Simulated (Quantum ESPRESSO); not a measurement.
## NaCoO2: which magnetic order is lowest

Aim: find out which collinear order of NaCoO2 costs least.

Main program and level: Quantum ESPRESSO 7.5; PBEsol; plane waves with GBRV 1.5 PBEsol potentials, no spin-orbit coupling.

### Step 1. Set-up

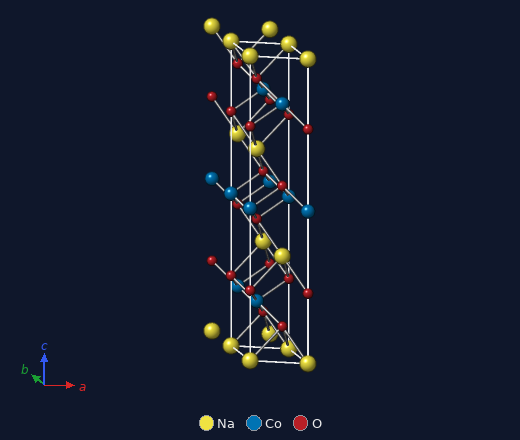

The cell as given, slightly off an axis (sodium yellow, cobalt blue, oxygen red). 1×2×1 cells are drawn. This picture shows the conventional cell, with its axes. Bonds to atoms that aren't drawn are left out. Some periodic images of atoms are drawn too.

The cell comes from Materials Project 2023-11-01, a database of computed structures, and need not be the stable phase.

### Step 2. Run 1, typed as ferro +

The signs are those of the starting moments on the seeded atoms, the atoms that are given a moment.

The input, pw.in:

```
&CONTROL
  calculation = 'scf'
  prefix = 'pwscf'
  outdir = './tmp'
  pseudo_dir = './pseudo'
  disk_io = 'nowf'
/
&SYSTEM
  ibrav = 0
  nat = 4
  ntyp = 3
  ecutwfc = 40
  ecutrho = 280
  nbnd = 29
  occupations = 'smearing'
  smearing = 'fd'
  degauss = 0.00367493
  nspin = 2
  starting_magnetization(1) = 0
  starting_magnetization(2) = 0.1765
  starting_magnetization(3) = 0
/
&ELECTRONS
  conv_thr = 8d-09
  electron_maxstep = 150
  mixing_beta = 0.3
/
ATOMIC_SPECIES
Na     22.9898 na_pbesol_v1.5.uspp.F.UPF
Co     58.9332 co_pbesol_v1.2.uspp.F.UPF
O      15.9990 o_pbesol_v1.2.uspp.F.UPF
CELL_PARAMETERS angstrom
   1.4406845822    0.8317796313    5.1466551420
  -1.4406845822    0.8317796313    5.1466551420
   0.0000000000   -1.6635592627    5.1466551420
ATOMIC_POSITIONS crystal
Na      0.0000000000    0.0000000000    0.0000000000
Co      0.5000000000    0.5000000000    0.5000000000
O       0.2305929400    0.2305929400    0.2305929400
O       0.7694070600    0.7694070600    0.7694070600
K_POINTS automatic
8 8 8 0 0 0
```

Launch:

```console
$ OMP_NUM_THREADS=1 mpirun -n 4 pw.x -nk 4 -in pw.in > pw.out
```

Log:

```text
Program PWSCF v.7.5 starts

     Message from routine setup:
     using ibrav=0 with symmetry is DISCOURAGED, use correct ibrav instead

     K-points division:     npool     =       4
     Subspace diagonalization in iterative solution of the eigenvalue problem:

     G-vector sticks info
     --------------------
     sticks:   dense  smooth     PW     G-vecs:    dense   smooth      PW
     Sum        1195     677    245                19785     8493    1805

     Using Slab Decomposition

     bravais-lattice index     =            0
     lattice parameter (alat)  =      10.2212  a.u.
     unit-cell volume          =     249.7182 (a.u.)^3
     number of atoms/cell      =            4
     number of atomic types    =            3
     number of electrons       =        38.00
     number of Kohn-Sham states=           29
     kinetic-energy cutoff     =      40.0000  Ry
     charge density cutoff     =     280.0000  Ry
     scf convergence threshold =      8.0E-09
     mixing beta               =       0.3000
     number of iterations used =            8  plain     mixing
     Exchange-correlation= SLA  PW   PSX  PSC
                           (   1   4  10   8   0   0   0)

     celldm(1)=  10.221215  celldm(2)=   0.000000  celldm(3)=   0.000000
     celldm(4)=   0.000000  celldm(5)=   0.000000  celldm(6)=   0.000000

     crystal axes: (cart. coord. in units of alat)
               a(1) = (   0.266358   0.153782   0.951528 )
               a(2) = (  -0.266358   0.153782   0.951528 )
               a(3) = (   0.000000  -0.307563   0.951528 )

     reciprocal axes: (cart. coord. in units 2 pi/alat)
               b(1) = (  1.877175  1.083788  0.350314 )
               b(2) = ( -1.877175  1.083788  0.350314 )
               b(3) = ( -0.000000 -2.167575  0.350314 )

     PseudoPot. # 1 for Na read from file:
     na_pbesol_v1.5.uspp.F.UPF
     Pseudo is Ultrasoft, Zval =  9.0
     Generated by new atomic code, or converted to UPF format
     Using radial grid of  819 points,  5 beta functions with:
                l(1) =   0
                l(2) =   0
                l(3) =   1
                l(4) =   1
                l(5) =   2
     Q(r) pseudized with  8 coefficients,  rinner =    1.250   1.250   1.250
                                                       1.250   1.250

     PseudoPot. # 2 for Co read from file:
     co_pbesol_v1.2.uspp.F.UPF
     Pseudo is Ultrasoft + core correction, Zval = 17.0
     Generated by new atomic code, or converted to UPF format
     Using radial grid of  863 points,  6 beta functions with:
                l(1) =   0
                l(2) =   0
                l(3) =   1
                l(4) =   1
                l(5) =   2
                l(6) =   2
     Q(r) pseudized with  8 coefficients,  rinner =    1.200   1.200   1.200
                                                       1.200   1.200

     PseudoPot. # 3 for O  read from file:
     o_pbesol_v1.2.uspp.F.UPF
     Pseudo is Ultrasoft + core correction, Zval =  6.0
     Generated by new atomic code, or converted to UPF format
     Using radial grid of  737 points,  5 beta functions with:
                l(1) =   0
                l(2) =   0
                l(3) =   1
                l(4) =   1
                l(5) =   2
     Q(r) pseudized with  8 coefficients,  rinner =    0.900   0.900   0.900
                                                       0.900   0.900

     atomic species   valence    mass     pseudopotential
     Na                9.00    22.98980     Na( 1.00)
     Co               17.00    58.93320     Co( 1.00)
     O                 6.00    15.99900     O ( 1.00)

     Starting magnetic structure
     atomic species   magnetization
     Na              0.000
     Co              0.176
     O               0.000

     12 Sym. Ops., with inversion, found

   Cartesian axes

     site n.     atom                  positions (alat units)
         1        Na     tau(   1) = (   0.0000000   0.0000000   0.0000000  )
         2        Co     tau(   2) = (   0.0000000  -0.0000000   1.4272914  )
         3        O      tau(   3) = (   0.0000000  -0.0000000   0.6582466  )
         4        O      tau(   4) = (   0.0000000  -0.0000000   2.1963362  )

     number of k points=    65  Fermi-Dirac smearing, width (Ry)=  0.0037
                       cart. coord. in units 2pi/alat
        k(    1) = (   0.0000000   0.0000000   0.0000000), wk =   0.0019531
        k(    2) = (  -0.0000000  -0.2709469   0.0437892), wk =   0.0117188
        k(    3) = (  -0.0000000  -0.5418938   0.0875785), wk =   0.0117188
        k(    4) = (  -0.0000000  -0.8128406   0.1313677), wk =   0.0117188
        k(    5) = (   0.0000000   1.0837875  -0.1751569), wk =   0.0058594
        [... 60 further k-points ...]

     Dense  grid:    19785 G-vectors     FFT dimensions: (  60,  60,  60)

     Smooth grid:     8493 G-vectors     FFT dimensions: (  45,  45,  45)

     Check: negative core charge=   -0.000025
     Generating pointlists ...
     new r_m :   0.1753 (alat units)  1.7918 (a.u.) for type    1
     new r_m :   0.1475 (alat units)  1.5078 (a.u.) for type    2
     new r_m :   0.1475 (alat units)  1.5078 (a.u.) for type    3

     Initial potential from superposition of free atoms

     starting charge      36.9936, renormalised to      38.0000
     Starting wfcs are   26 randomized atomic wfcs +    3 random wfcs

     Self-consistent Calculation

     iteration #  1     ecut=    40.00 Ry     beta= 0.30
     Davidson diagonalization with overlap
     ethr =  1.00E-02,  avg # of iterations =  5.0

     total energy              =    -457.07137885 Ry
     estimated scf accuracy    <       3.46161471 Ry

     total magnetization       =     3.75 Bohr mag/cell
     absolute magnetization    =     3.75 Bohr mag/cell

     iteration #  2     ecut=    40.00 Ry     beta= 0.30
     Davidson diagonalization with overlap
     ethr =  9.11E-03,  avg # of iterations =  2.0

     total energy              =    -457.41863771 Ry
     estimated scf accuracy    <       3.82678083 Ry

     total magnetization       =     0.13 Bohr mag/cell
     absolute magnetization    =     1.03 Bohr mag/cell

     iteration #  3     ecut=    40.00 Ry     beta= 0.30
     Davidson diagonalization with overlap
     ethr =  9.11E-03,  avg # of iterations =  1.0

     total energy              =    -457.85944757 Ry
     estimated scf accuracy    <       0.38330600 Ry

     total magnetization       =     3.14 Bohr mag/cell
     absolute magnetization    =     3.14 Bohr mag/cell

     [... further iterations left out ...]

     iteration # 21     ecut=    40.00 Ry     beta= 0.30
     Davidson diagonalization with overlap
     ethr =  7.62E-09,  avg # of iterations =  1.3

     total energy              =    -458.00150424 Ry
     estimated scf accuracy    <       0.00000013 Ry

     total magnetization       =    -0.00 Bohr mag/cell
     absolute magnetization    =     0.00 Bohr mag/cell

     iteration # 22     ecut=    40.00 Ry     beta= 0.30
     Davidson diagonalization with overlap
     ethr =  3.36E-10,  avg # of iterations =  2.0

     total energy              =    -458.00150429 Ry
     estimated scf accuracy    <       0.00000004 Ry

     total magnetization       =     0.00 Bohr mag/cell
     absolute magnetization    =     0.00 Bohr mag/cell

     iteration # 23     ecut=    40.00 Ry     beta= 0.30
     Davidson diagonalization with overlap
     ethr =  1.06E-10,  avg # of iterations =  2.0

     total energy              =    -458.00150431 Ry
     estimated scf accuracy    <       0.00000002 Ry

     total magnetization       =    -0.00 Bohr mag/cell
     absolute magnetization    =     0.00 Bohr mag/cell

     iteration # 24     ecut=    40.00 Ry     beta= 0.30
     Davidson diagonalization with overlap
     ethr =  5.71E-11,  avg # of iterations =  1.1

     Magnetic moment per site  (integrated on atomic sphere of radius R)
     atom   1 (R=0.175)  charge=  7.9852  magn= -0.0000
     atom   2 (R=0.148)  charge= 14.1852  magn=  0.0000
     atom   3 (R=0.148)  charge=  5.3178  magn=  0.0000
     atom   4 (R=0.148)  charge=  5.3178  magn=  0.0000

     End of self-consistent calculation

     Number of k-points >= 100: set verbosity='high' to print the bands.

     the Fermi energy is    11.2937 ev

!    total energy              =    -458.00150431 Ry
     estimated scf accuracy    <          7.0E-10 Ry
     smearing contrib. (-TS)   =      -0.00000042 Ry
     internal energy E=F+TS    =    -458.00150389 Ry

     The total energy is F=E-TS. E is the sum of the following terms:
     one-electron contribution =    -292.09044559 Ry
     hartree contribution      =     165.96941685 Ry
     xc contribution           =     -60.95537924 Ry
     ewald contribution        =    -270.92509592 Ry

     total magnetization       =    -0.00 Bohr mag/cell
     absolute magnetization    =     0.00 Bohr mag/cell

     convergence has been achieved in  24 iterations

=------------------------------------------------------------------------------=
   JOB DONE.
=------------------------------------------------------------------------------=
```

Run time: 65 s. Hardware: 4 MPI ranks of AMD EPYC 9R14 (Zen 4), shared host; peak memory 0.54 GiB; 4.3 min of CPU time.

The spin moment in the atom's sphere vanishes on all atoms.

Read from the output:

```
smearing term TS       : 5.69e-6 eV
magnetization          : 0 μB
absolute magnetization : 0 μB
final state            : non-magnetic
```

### Step 3. Start 2: antiferro q=(0,1/2,1/2) +−

This order needs a doubled cell of 8 atoms. The wavevector q is in fractions of the reciprocal vectors of the crystal's primitive cell, as the cells of these inputs are built from it; moments change sign between cells as cos(2π q·R).

The input, pw.in:

```
&CONTROL
  calculation = 'scf'
  prefix = 'pwscf'
  outdir = './tmp'
  pseudo_dir = './pseudo'
  disk_io = 'nowf'
/
&SYSTEM
  ibrav = 0
  nat = 8
  ntyp = 4
  ecutwfc = 40
  ecutrho = 280
  nbnd = 50
  occupations = 'smearing'
  smearing = 'fd'
  degauss = 0.00367493
  nspin = 2
  starting_magnetization(1) = 0
  starting_magnetization(2) = 0.1765
  starting_magnetization(3) = -0.1765
  starting_magnetization(4) = 0
/
&ELECTRONS
  conv_thr = 1.6d-08
  electron_maxstep = 150
  mixing_beta = 0.3
/
ATOMIC_SPECIES
Na     22.9898 na_pbesol_v1.5.uspp.F.UPF
Co1    58.9332 co_pbesol_v1.2.uspp.F.UPF
Co2    58.9332 co_pbesol_v1.2.uspp.F.UPF
O      15.9990 o_pbesol_v1.2.uspp.F.UPF
CELL_PARAMETERS angstrom
   1.4406845822    0.8317796313    5.1466551420
  -2.8813691644    1.6635592626   10.2933102840
  -1.4406845822   -0.8317796314   10.2933102840
ATOMIC_POSITIONS crystal
Na      0.0000000000    0.0000000000    0.0000000000
Na      0.0000000000    0.5000000000    0.0000000000
Co1     0.5000000000    0.0000000000    0.5000000000
Co2     0.5000000000    0.5000000000    0.5000000000
O       0.2305929400    0.0000000000    0.2305929400
O       0.2305929400    0.5000000000    0.2305929400
O       0.7694070600    0.0000000000    0.7694070600
O       0.7694070600    0.5000000000    0.7694070600
K_POINTS automatic
8 4 8 0 0 0
```

Log:

```text
[banner, memory and clock lines left out]
Program PWSCF v.7.5 starts

     Message from routine setup:
     using ibrav=0 with symmetry is DISCOURAGED, use correct ibrav instead

     bravais-lattice index     =            0
     lattice parameter (alat)  =      10.2212  a.u.
     unit-cell volume          =     499.4363 (a.u.)^3
     number of atoms/cell      =            8
     number of atomic types    =            4
     number of electrons       =        76.00
     number of Kohn-Sham states=           50
     kinetic-energy cutoff     =      40.0000  Ry
     charge density cutoff     =     280.0000  Ry
     scf convergence threshold =      1.6E-08
     mixing beta               =       0.3000
     number of iterations used =            8  plain     mixing
     Exchange-correlation= SLA  PW   PSX  PSC
                           (   1   4  10   8   0   0   0)

     celldm(1)=  10.221215  celldm(2)=   0.000000  celldm(3)=   0.000000
     celldm(4)=   0.000000  celldm(5)=   0.000000  celldm(6)=   0.000000

     crystal axes: (cart. coord. in units of alat)
               a(1) = (   0.266358   0.153782   0.951528 )
               a(2) = (  -0.532715   0.307563   1.903055 )
               a(3) = (  -0.266358  -0.153782   1.903055 )

     reciprocal axes: (cart. coord. in units 2 pi/alat)
               b(1) = (  1.877175  1.083788  0.350314 )
               b(2) = ( -0.938588  1.625681  0.000000 )
               b(3) = ( -0.000000 -2.167575  0.350314 )

     PseudoPot. # 1 for Na read from file:
     na_pbesol_v1.5.uspp.F.UPF
     Pseudo is Ultrasoft, Zval =  9.0

     PseudoPot. # 2 for Co read from file:
     co_pbesol_v1.2.uspp.F.UPF
     Pseudo is Ultrasoft + core correction, Zval = 17.0

     PseudoPot. # 3 for Co read from file:
     co_pbesol_v1.2.uspp.F.UPF
     Pseudo is Ultrasoft + core correction, Zval = 17.0

     PseudoPot. # 4 for O  read from file:
     o_pbesol_v1.2.uspp.F.UPF
     Pseudo is Ultrasoft + core correction, Zval =  6.0

     atomic species   valence    mass     pseudopotential
     Na                9.00    22.98980     Na( 1.00)
     Co1              17.00    58.93320     Co( 1.00)
     Co2              17.00    58.93320     Co( 1.00)
     O                 6.00    15.99900     O ( 1.00)

     Starting magnetic structure
     atomic species   magnetization
     Na              0.000
     Co1             0.176
     Co2            -0.176
     O               0.000

      4 Sym. Ops., with inversion, found

   Cartesian axes

     site n.     atom                  positions (alat units)
         1        Na     tau(   1) = (   0.0000000   0.0000000   0.0000000  )
         2        Na     tau(   2) = (  -0.2663577   0.1537817   0.9515276  )
         3        Co1    tau(   3) = (   0.0000000  -0.0000000   1.4272914  )
         4        Co2    tau(   4) = (  -0.2663577   0.1537817   2.3788190  )
         5        O      tau(   5) = (   0.0000000  -0.0000000   0.6582466  )
         6        O      tau(   6) = (  -0.2663577   0.1537817   1.6097742  )
         7        O      tau(   7) = (   0.0000000  -0.0000000   2.1963362  )
         8        O      tau(   8) = (  -0.2663577   0.1537817   3.1478638  )

     number of k points=    86  Fermi-Dirac smearing, width (Ry)=  0.0037
                       cart. coord. in units 2pi/alat
        k(    1) = (   0.0000000   0.0000000   0.0000000), wk =   0.0039062
        k(    2) = (  -0.0000000  -0.2709469   0.0437892), wk =   0.0156250
        k(    3) = (  -0.0000000  -0.5418938   0.0875785), wk =   0.0156250
        k(    4) = (  -0.0000000  -0.8128406   0.1313677), wk =   0.0156250
        k(    5) = (   0.0000000   1.0837875  -0.1751569), wk =   0.0039062
        [... 81 further k-points ...]

     Dense  grid:    39537 G-vectors     FFT dimensions: (  60, 120, 108)

     Smooth grid:    17043 G-vectors     FFT dimensions: (  45,  90,  80)

     Check: negative core charge=   -0.000025
     Generating pointlists ...
     new r_m :   0.1753 (alat units)  1.7918 (a.u.) for type    1
     new r_m :   0.1475 (alat units)  1.5078 (a.u.) for type    2
     new r_m :   0.1475 (alat units)  1.5078 (a.u.) for type    3
     new r_m :   0.1475 (alat units)  1.5078 (a.u.) for type    4

     Initial potential from superposition of free atoms

     starting charge      73.9871, renormalised to      76.0000
     Starting wfcs are   52 randomized atomic wfcs

     Self-consistent Calculation

     iteration #  1     ecut=    40.00 Ry     beta= 0.30
     Davidson diagonalization with overlap
     ethr =  1.00E-02,  avg # of iterations =  5.3

     total energy              =    -914.22339009 Ry
     estimated scf accuracy    <       6.68022803 Ry

     total magnetization       =     0.00 Bohr mag/cell
     absolute magnetization    =     6.80 Bohr mag/cell

     iteration #  2     ecut=    40.00 Ry     beta= 0.30
     Davidson diagonalization with overlap
     ethr =  8.79E-03,  avg # of iterations =  2.1

     total energy              =    -914.99014644 Ry
     estimated scf accuracy    <       6.59512578 Ry

     total magnetization       =    -0.00 Bohr mag/cell
     absolute magnetization    =     1.88 Bohr mag/cell

     [... further iterations left out ...]

     iteration # 18     ecut=    40.00 Ry     beta= 0.30
     Davidson diagonalization with overlap
     ethr =  2.82E-10,  avg # of iterations =  1.0

     total energy              =    -916.00300877 Ry
     estimated scf accuracy    <       0.00000004 Ry

     total magnetization       =    -0.00 Bohr mag/cell
     absolute magnetization    =     0.00 Bohr mag/cell

     iteration # 19     ecut=    40.00 Ry     beta= 0.30
     Davidson diagonalization with overlap
     ethr =  5.80E-11,  avg # of iterations =  2.0

     Magnetic moment per site  (integrated on atomic sphere of radius R)
     atom   1 (R=0.175)  charge=  7.9852  magn= -0.0000
     atom   2 (R=0.175)  charge=  7.9852  magn= -0.0000
     atom   3 (R=0.148)  charge= 14.1849  magn= -0.0000
     atom   4 (R=0.148)  charge= 14.1849  magn=  0.0000
     atom   5 (R=0.148)  charge=  5.3179  magn= -0.0000
     atom   6 (R=0.148)  charge=  5.3179  magn=  0.0000
     atom   7 (R=0.148)  charge=  5.3179  magn= -0.0000
     atom   8 (R=0.148)  charge=  5.3179  magn=  0.0000

     End of self-consistent calculation

     Number of k-points >= 100: set verbosity='high' to print the bands.

     the Fermi energy is    11.2937 ev

!    total energy              =    -916.00300879 Ry
     estimated scf accuracy    <          4.3E-09 Ry
     smearing contrib. (-TS)   =      -0.00000084 Ry
     internal energy E=F+TS    =    -916.00300796 Ry

     The total energy is F=E-TS. E is the sum of the following terms:
     one-electron contribution =    -584.18089524 Ry
     hartree contribution      =     331.93881758 Ry
     xc contribution           =    -121.91073846 Ry
     ewald contribution        =    -541.85019183 Ry

     total magnetization       =     0.00 Bohr mag/cell
     absolute magnetization    =     0.00 Bohr mag/cell

     convergence has been achieved in  19 iterations
```

Wall time 5.8 min (4 MPI ranks); peak memory 1.4 GiB; 23 min of CPU time.

The spin moment in the atom's sphere vanishes on all atoms.

This step gave:

```yaml
smearing_term_ts: 1.14e-5 eV
magnetization: 0 μB
absolute_magnetization: 0 μB
final_state: non-magnetic
```

(Continued in part 2 of 2.)

[Logs and program files are shortened in this print: banners, set-up blocks, solver, clock and traceback lines can be left out without a mark of their own.]

[Logs are printed without paths, hosts, clocks, repeated set-up lines and the standing remarks that a program may print on its own settings, such as how far it seeks lower states.]

[Hosts, paths, dates, database ids (printed as entryN), source tags and the programs' standing remarks are cut or masked in the printed files.]

[Where a cell is said to come from a database of computed structures, the database is the Materials Project.]
